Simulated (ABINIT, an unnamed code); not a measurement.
## CsH: vibrational entropy S against temperature, fitted and tested on a withheld row

The database entry behind the starting cell differs from later determinations by our own check (0.1 to 0.3 % short, probably kX units), so it need not match the best structure at ambient conditions.

System: CsH, 1 Cs and 1 H in the cell, space group Fm-3m. Cell as run: a = 4.310, b = 4.310, c = 4.310 Å, angles 60.0, 60.0, 60.0°, 2 atoms.

Method: DFT LDA, scalar-relativistic, plane waves, PseudoDojo norm-conserving pseudopotentials (ABINIT 10.8.3). Settings shared by all rows: cutoff 31 Ha, 6×6×6 k-mesh, nonlocal form Legendre, fixed occupations, 2×2×2 q-mesh, DOS mesh 13×13×13. Electron-phonon coupling alone, on the mass shell and without the expansion of the lattice, changes the 1.75 eV Kohn-Sham gap of CsH (Fm-3m) by -130 meV at 0 K and by -60 meV at 300 K, in the last sum; the other sums gave +51, -71 and -121 meV at 0 K, so the value is not converged. These are harmonic frequencies at zero temperature: anharmonic shifts and linewidths and thermal expansion are left out. Spin-orbit coupling is left out, which can matter for the heavy elements here. The cutoff lies under the value recommended for these files.

Harmonic thermodynamic functions per atom, summed over the density of states scaled to three modes an atom; melting is ignored.

The table, with one value held back:

| temperature (K) | vibrational entropy S (J/mol-atom/K) |
| --- | --- |
| 0 | 0.00 |
| 50 | 10.95 |
| 100 | 19.02 |
| 200 | 28.62 |
| 300 | 35.82 |
| 400 | ? |
| 500 | 46.60 |
| 600 | 50.76 |
| 700 | 54.36 |
| 800 | 57.54 |
| 900 | 60.36 |
| 1000 | 62.91 |

Choose a law, fit it, and give the withheld vibrational entropy S (temperature = 400 K).

**Law.** At high temperature the harmonic entropy is S = 3R [ln(T/θ₀) + 1] + b/T², with kθ₀ the geometric mean of ħω, so S − 3R ln T is a straight line in 1/T² (3R = 24.943 J/(mol K), T in K). Only rows from 300 K up are used. In symbols, S − 3R ln T = c0 + c1 (10⁴/T²), with vibrational entropy S in J/mol-atom/K.

**Fit.** Least squares on 7 rows: the means are 0.0338953 for 10⁴/T² and -108.66 for S − 3R ln T; the sums about the means are Sxx = 0.00758787 and Sxy = 0.219525. So c1 = Sxy/Sxx = 28.9311 and c0 = -108.66 − c1 × 0.0338953 = -109.64.

| temperature (K) | 10⁴/T² | S − 3R ln T | computed | fit | computed − fit |
| --- | --- | --- | --- | --- | --- |
| 300 | 0.11111 | -106.4517 | 35.82 | 35.846 | -0.026 |
| 500 | 0.04 | -108.4135 | 46.60 | 46.531 | 0.069 |
| 600 | 0.027778 | -108.8012 | 50.76 | 50.725 | 0.035 |
| 700 | 0.020408 | -109.0462 | 54.36 | 54.357 | 0.003 |
| 800 | 0.015625 | -109.1969 | 57.54 | 57.549 | -0.009 |
| 900 | 0.012346 | -109.3149 | 60.36 | 60.392 | -0.032 |
| 1000 | 0.01 | -109.3929 | 62.91 | 62.952 | -0.042 |

The intercept is 3R (1 − ln θ₀), so θ₀ = exp(1 − c0/3R) = 220 K, or 153 cm⁻¹.

**Prediction.** At temperature = 400 K, 10⁴/T² = 0.0625, the fit gives S − 3R ln T = -107.8318, so the law predicts 41.616 J/mol-atom/K. The computed value is 41.70 J/mol-atom/K, 0.084 above the prediction (0.2 % of it). The row lies between fitted rows, so this is an interpolation.

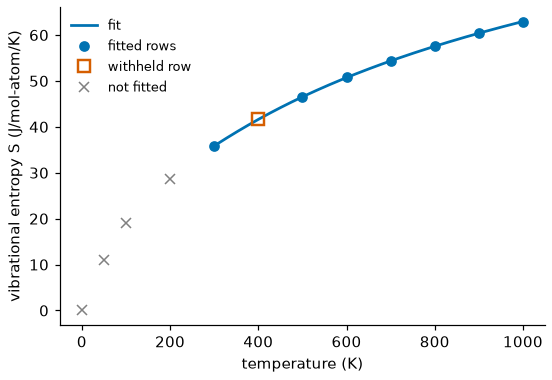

The rows, the fitted law and the withheld row.

Measured cost of this study's runs, whether or not they are used above (ABINIT, LDA, CsH, 2 atoms, k-mesh 6×6×6, cutoff 31 Ha), on shared hosts:

| run | q-mesh | hardware | wall time |
| --- | --- | --- | --- |
| single point | – | 2 MPI ranks of Arm Neoverse V2 | 8.3 s |
| phonons by linear response | 2×2×2 | 2 MPI ranks of Arm Neoverse V2 | 5.3 min |
| phonon density of states | 2×2×2 | 1 thread of Arm Neoverse V2 | 1.4 s |

Each time is that of one step. Some steps read the files of earlier runs, which need not all be listed here.

[Hosts, paths, dates, database ids (printed as entryN), source tags and the programs' standing remarks are cut or masked in the printed files.]
